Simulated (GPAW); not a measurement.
# Magnetic state of GdCoC2 from several starts

A self-consistent run ends on one state, which hangs on the start. Several orders of GdCoC2 are started in GPAW and their energies compared.

Method: PBE with U = 6 eV on Gd f; plane waves with GPAW's PAW setups, scalar-relativistic, in GPAW 26.7.0.

## (1) Set-up

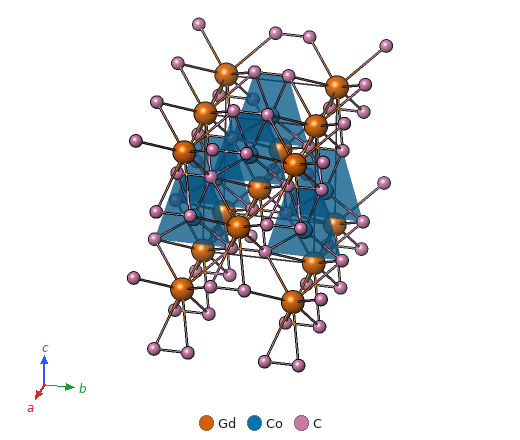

Start, viewed slightly off an axis; gadolinium orange, cobalt blue, carbon pink. 2×1×1 cells are drawn. This picture shows the conventional cell, with its axes. Some periodic images of atoms are drawn too.

The cell comes from a database of computed structures and need not be the stable phase.

## (2) Order 1, typed as ferro ++

The parallel start comes first: it fits the smallest cell, keeps the most symmetry and shows whether parallel moments form. A Hubbard U of customary size acts on the open shell; it was not fitted to this crystal.

File order1.py:

```python
import json
import numpy as np
from ase import Atoms
from ase.parallel import paropen, parprint
from gpaw import GPAW

atoms = Atoms(['Gd', 'Co', 'C', 'C'],
    cell=[[3.64299258, 0.0, 0.0],
         [0.0, 2.24189146, 3.00195004],
         [0.0, -2.24189146, 3.00195004]],
    scaled_positions=[[0.0, 0.00388472, 0.00388472],
         [0.5, 0.38828412, 0.38828412],
         [0.5, 0.84968538, 0.54313322],
         [0.5, 0.54313322, 0.84968538]],
    pbc=True,
    magmoms=[7.0, 2.0, 0.0, 0.0])
atoms.calc = GPAW(mode={'name': 'pw', 'ecut': 700},
    xc='PBE',
    kpts={'size': (8, 8, 8), 'gamma': True},
    occupations={'name': 'fermi-dirac', 'width': 0.05},
    convergence={'density': 1e-05, 'energy': 1e-05},
    maxiter=200,
    setups={'Gd': ':f,6.0'},
    symmetry={'tolerance': 1e-4},
    txt='order1.txt')
e = atoms.get_potential_energy(force_consistent=True)
res = {'free_energy': e, 'energy_sigma0': atoms.get_potential_energy(), 'fermi_energy': atoms.calc.get_fermi_level()}
res['moments'] = atoms.get_magnetic_moments().tolist()
res['total'] = atoms.get_magnetic_moment()
parprint('site moments (muB):', np.round(res['moments'], 3))
parprint(f"total moment: {res['total']:.3f} muB")
parprint(f'free energy: {e:.6f} eV')
atoms.calc.write('order1.gpw')
with paropen('results.json', 'w') as f:
    json.dump(res, f)
```

Command:

```bash
$ OMP_NUM_THREADS=1 mpirun -n 4 gpaw python order1.py > order1.log
```

The log of the run:

```text
site moments (muB): [ 6.948 -0.093 -0.01  -0.01 ]
total moment: 7.023 muB
free energy: -41.574544 eV

--- order1.txt ---
Input parameters:
  mode=PW(ecut=700),
  convergence={'density': 1e-05, 'energy': 1e-05},
  kpts=MonkhorstPack(size=(8, 8, 8), gamma=True),
  maxiter=200,
  occupations=Occupations(name='fermi-dirac', width=0.05),
  setups={'Gd': ':f,6.0'},
  symmetry=Symmetry(tolerance=0.0001),
  xc=XC(name='PBE')

Diagonalizing LCAO Hamiltonian
Converting LCAO to pw mode

           CC

            Co

       Gd

Atoms  # Å, Bohr magnetons
|   | symbol |        x |         y |        z |    initial magnetic moments |
|---|--------|----------|-----------|----------|-----------------------------|
| 0 |     Gd | 0.000000 |  0.000000 | 0.023323 | ( 0.0000,  0.0000,  7.0000) |
| 1 |     Co | 1.821496 |  0.000000 | 2.331219 | ( 0.0000,  0.0000,  2.0000) |
| 2 |      C | 1.821496 |  0.687257 | 4.181172 | ( 0.0000,  0.0000,  0.0000) |
| 3 |      C | 1.821496 | -0.687257 | 4.181172 | ( 0.0000,  0.0000,  0.0000) |

Unit cell  # Å
| periodic |        x |         y |        z |  lengths |    angles |
|----------|----------|-----------|----------|----------|-----------|
|      yes | 3.642993 |  0.000000 | 0.000000 | 3.642993 | 73.505613 |
|      yes | 0.000000 |  2.241891 | 3.001950 | 3.746703 | 90.000000 |
|      yes | 0.000000 | -2.241891 | 3.001950 | 3.746703 | 90.000000 |

Number of symmetries: 4

BZ-sampling:
  Number of BZ points: 512
  Number of IBZ points: 105

  Monkhorst-Pack size: [8, 8, 8]
  Monkhorst-Pack shift: [0.0625, 0.0625, 0.0625]

K-points  # in reciprocal-cell coordinates
|     |                                coordinates |     weight |
|-----|--------------------------------------------|------------|
|   0 | (  0.00000000,   0.00000000,   0.00000000) | 0.00195312 |
|   1 | (  0.00000000,   0.12500000,  -0.12500000) | 0.00390625 |
|   2 | (  0.00000000,   0.12500000,   0.00000000) | 0.00781250 |
|   3 | (  0.00000000,   0.12500000,   0.12500000) | 0.00390625 |
|   4 | (  0.00000000,   0.25000000,  -0.25000000) | 0.00390625 |
|   5 | (  0.00000000,   0.25000000,  -0.12500000) | 0.00781250 |
|   6 | (  0.00000000,   0.25000000,   0.00000000) | 0.00781250 |
|   7 | (  0.00000000,   0.25000000,   0.12500000) | 0.00781250 |
|   8 | (  0.00000000,   0.25000000,   0.25000000) | 0.00390625 |
|   9 | (  0.00000000,   0.37500000,  -0.37500000) | 0.00390625 |
| ... |                                            |            |
| 104 | (  0.50000000,   0.50000000,   0.50000000) | 0.00195312 |

Plane wave coefficients: 2082
Cutoff: 700.0 eV

Spin-components: 2 (collinear spins)
Bands:           31
Projectors:      24
Spin-degeneracy: 1
Datatype:        complex128

Parallelization:
  kpt:    4
  domain: 1
  band:   1

Density:
  Valence electrons: 35.0
  Components: 2
  Grid points: [24 24 24]
  Charge: 0.0  # |e|

Potential:
  Grid points: [24 24 24]

species:
  Gd:
    name:    Gadolinium
    Z:       64.0
    valence: 18
    core:    46
    charge:  0.0  # [|e|]
    Hubbard: {U: 6.0,  # eV
              l: 3,
              scale: True}
    compensation charges:
      type: gauss
      rc: 0.35  # [Å]
      lmax: 2
    cutoffs:
      filter: 1.17  # [Å]
      core: 1.83  # [Å]
    projectors
    | kind |    occ | energy [eV] | rcut [Å] |
    |------|--------|-------------|----------|
    |   5s |  2.000 |     -49.740 |    1.164 |
    |   6s |  2.000 |      -4.126 |    1.164 |
    |   5p |  6.000 |     -27.264 |    1.164 |
    |   6p |  0.000 |      -1.333 |    1.164 |
    |   5d |  1.000 |      -2.532 |    1.164 |
    |   4f |  7.000 |      -8.689 |    1.164 |
    |    d |        |      24.679 |    1.164 |
    |    f |        |      18.522 |    1.164 |

    Using partial waves for Gd as LCAO basis

  Co:
    name:    Cobalt
    Z:       27.0
    valence: 9
    core:    18
    charge:  0.0  # [|e|]
    compensation charges:
      type: gauss
      rc: 0.32  # [Å]
      lmax: 2
    cutoffs:
      filter: 1.87  # [Å]
      core: 2.55  # [Å]
    projectors
    | kind |    occ | energy [eV] | rcut [Å] |
    |------|--------|-------------|----------|
    |   4s |  2.000 |      -5.469 |    1.005 |
    |   4p |  0.000 |      -1.277 |    1.058 |
    |   3d |  7.000 |      -8.205 |    1.005 |
    |    s |        |      21.742 |    1.005 |
    |    p |        |      25.934 |    1.058 |
    |    d |        |      19.007 |    1.005 |

    Using partial waves for Co as LCAO basis

  C:
    name:    Carbon
    Z:       6.0
    valence: 4
    core:    2
    charge:  0.0  # [|e|]
    compensation charges:
      type: gauss
      rc: 0.20  # [Å]
      lmax: 2
    cutoffs:
      filter: 1.14  # [Å]
      core: 1.14  # [Å]
    projectors
    | kind |    occ | energy [eV] | rcut [Å] |
    |------|--------|-------------|----------|
    |   2s |  2.000 |     -13.751 |    0.635 |
    |   2p |  2.000 |      -5.284 |    0.635 |
    |    s |        |      13.461 |    0.635 |
    |    p |        |      21.927 |    0.635 |
    |    d |        |       0.000 |    0.635 |

    Using partial waves for C as LCAO basis

Reference energy: -346659.540062  # eV

eigensolver:
  PPCG
  Converge bands: occupied
  niter=2

density mixing:
  MSR1-Mixer
  Pratt-step length: 0.05
  Maximum mixing coefficient: 0.75
  Old densities: 10
  SVD Regularization: 0.005
  Good broyden scale: 1.0
  Trust region scale: 1.0
  Backstep threshold: 4.0
  History deletion threshold: 6.0
  Fourier metric: weight=20.0, sigma=0.015

occupation numbers:
  Fermi-Dirac:
    width: 0.0500  # eV

poisson solver:
  ecut: 5600.0  # eV

xc functional:
  name: PBE with 2 nearest neighbor stencil

convergence criteria:
- Maximum integral of absolute [dens]ity change: 1e-05 electrons / valence electron
- Maximum [total energy] change in last 3 cyles: 1e-05 eV / valence electron
- Maximum integral of absolute [eigenst]ate change: 4e-08 eV^2 / valence electron
maximum number of iterations: 200

SCF iterations
|iter     |      energy | eigst |  dens |  magmom |
|---------|-------------|-------|-------|---------|
|iter:   1|       0s |  -56.029642 | +0.35 |       |  +9.0013|
|iter:   2|       6s |  -43.426473 | -0.47 | -0.36 |  +8.7292|
|iter:   3|      13s |  -42.586427 | -1.72 | -0.86 |  +8.6836|
|iter:   4|      19s |  -41.609792 | -1.55 | -0.91 |  +8.5209|
|iter:   5|      25s |  -41.288901 | -1.62 | -1.01 |  +8.2964|
|iter:   6|      31s |  -41.501542 | -1.75 | -1.17 |  +7.9820|
|iter:   7|      37s |  -41.632963 | -2.15 | -1.34 |  +7.5686|
|iter:   8|      43s |  -41.629181 | -3.08 | -1.56 |  +7.3828|
|iter:   9|      50s |  -41.593490 | -2.87 | -1.72 |  +7.1009|
|iter:  10|      56s |  -41.564897 | -2.63 | -1.84 |  +6.9878|
|iter:  11|      62s |  -41.567248 | -3.23 | -2.06 |  +6.9812|
|iter:  12|      68s |  -41.568010 | -3.98 | -2.50 |  +7.0066|
|iter:  13|      74s |  -41.568154 | -5.25 | -3.00 |  +7.0292|
|iter:  14|      80s |  -41.568166c| -6.07 | -3.51 |  +7.0275|
|iter:  15|      87s |  -41.568176c| -6.62 | -3.84 |  +7.0259|
|iter:  16|      93s |  -41.568181c| -6.44 | -4.06 |  +7.0242|
|iter:  17|      99s |  -41.568181c| -7.40 | -4.51 |  +7.0234|
|iter:  18|     102s |  -41.568181c| -8.39c| -5.05c|  +7.0233|

Converged in 18 steps
Energy contributions relative to reference atoms: (reference = -346659.540062)

Energy contributions:
  Kinetic:          69.261427
  Coulomb:         -62.711337
  Zero:             -0.634168
  External:          0.000000
  Xc:              -47.477740
  Entropy:          -0.012726
  Spinorbit:         0.000000
  ----------------------------
  Free energy:     -41.574544
  Extrapolated:    -41.568181

dipole moment: (-20.342693, 0.000000, -29.723087)  # |e|*Ang

Total magnetic moment: (0.000000, 0.000000, 7.023284)

Local magnetic moments
|        x |        y |         z |
|----------|----------|-----------|
| 0.000000 | 0.000000 |  6.948218 |  # Gd   0
| 0.000000 | 0.000000 | -0.093063 |  # Co   1
| 0.000000 | 0.000000 | -0.009911 |  # C    2
| 0.000000 | 0.000000 | -0.009911 |  # C    3

Fermi level: 10.989
Eigenvalues  # (at kpt = [0.000, 0.000, 0.000])
| band index |      eig [eV] | occ [0-1] |      eig [eV] | occ [0-1] |
|------------|---------------|-----------|---------------|-----------|
|          0 |       -33.868 |     1.000 |       -30.737 |     1.000 |
|        ... |               |           |               |           |
|         10 |         3.799 |     1.000 |         9.377 |     1.000 |
|         11 |         3.802 |     1.000 |         9.680 |     1.000 |
|         12 |         3.846 |     1.000 |         9.771 |     1.000 |
|         13 |         4.822 |     1.000 |        10.868 |     0.919 |
|         14 |         6.475 |     1.000 |        12.355 |     0.000 |
|         15 |         7.465 |     1.000 |        12.531 |     0.000 |
|         16 |         8.042 |     1.000 |        12.774 |     0.000 |
|         17 |         9.471 |     1.000 |        14.695 |     0.000 |
|         18 |         9.756 |     1.000 |        14.979 |     0.000 |
|         19 |         9.788 |     1.000 |        14.996 |     0.000 |
|         20 |        10.825 |     0.964 |        15.072 |     0.000 |
|         21 |        11.950 |     0.000 |        15.214 |     0.000 |
|         22 |        12.618 |     0.000 |        15.352 |     0.000 |
|         23 |        12.994 |     0.000 |        15.448 |     0.000 |
|         24 |        14.897 |     0.000 |        15.626 |     0.000 |
|        ... |               |           |               |           |
|         30 |        22.132 |     0.000 |        22.475 |     0.000 |

No gap
No difference between direct/indirect transitions
```

Elapsed: 1.9 min, on 4 MPI ranks of Arm Neoverse V1, shared host; peak memory 1.1 GiB.

Spin moment in the augmentation sphere by atom:

```tsv
atom	spin moment in the augmentation sphere (μB)
Gd1	6.95
Co2	-0.09
C3	-0.01
C4	-0.01
```

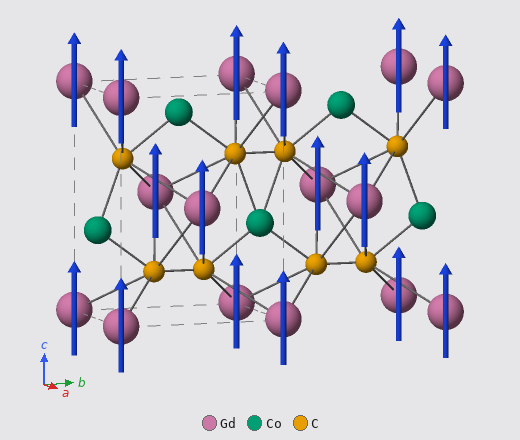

Spin moment in the augmentation sphere as arrows, the longest 6.95 μB. Up and down stand for the sign. Arrows give size and sign along the axis of quantisation, drawn up and down the page. 1×2×1 conventional cells are drawn. Some periodic images of atoms are drawn too.

Read from the output:

```
magnetization : 7.023 μB
final state   : ferromagnetic
```

The moments seeded on 1 Co atom fell under 0.15 μB.

After 18 cycles the largest moment stands at 6.95 μB.

(Part 1 of 3 ends here.)

[Logs and program files are shortened in this print: banners, set-up blocks, solver, clock and traceback lines can be left out without a mark of their own.]

[Logs are printed without paths, hosts, clocks, repeated set-up lines and the standing remarks that a program may print on its own settings, such as how far it seeks lower states.]

[Hosts, paths, dates, database ids (printed as entryN), source tags and the programs' standing remarks are cut or masked in the printed files.]

[Where a cell is said to come from a database of computed structures, the database is the Materials Project.]
